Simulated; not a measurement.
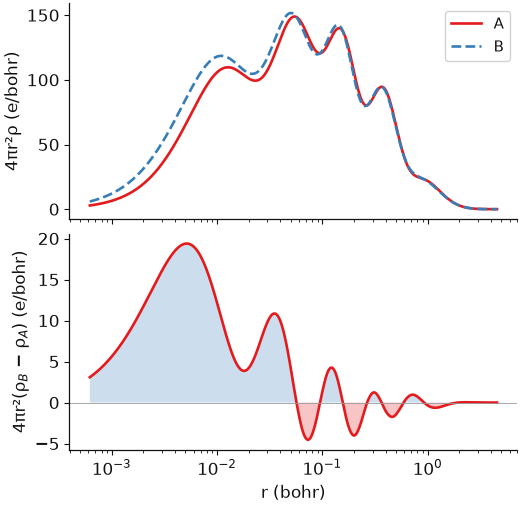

The Tl³⁺ ion in [Xe] 4f14 5d10 was computed with two values of the speed of light (atomic units): c = 137.036; c = 205.554. Method: Dirac Kohn-Sham, PBE, spin-unpolarised, spherical densities, point nucleus; computed with the in-house radial solver.

The plot shows both radial densities and the radial density of run B less that of run A; on the logarithmic r axis, areas aren't charges.

Q: Assign A and B and describe the change of the density.

Answer: A is c = 205.554; B is c = 137.036. B holds 0.95 electrons more than A where the difference is positive (most at r = 0.0052 bohr) and 0.95 electrons fewer where it is negative (most at r = 0.073 bohr), with no net change.

Run times: of two timed runs behind this, the shorter took 0.13 s of wall time and the longer 0.14 s, on one thread (processor not recorded).
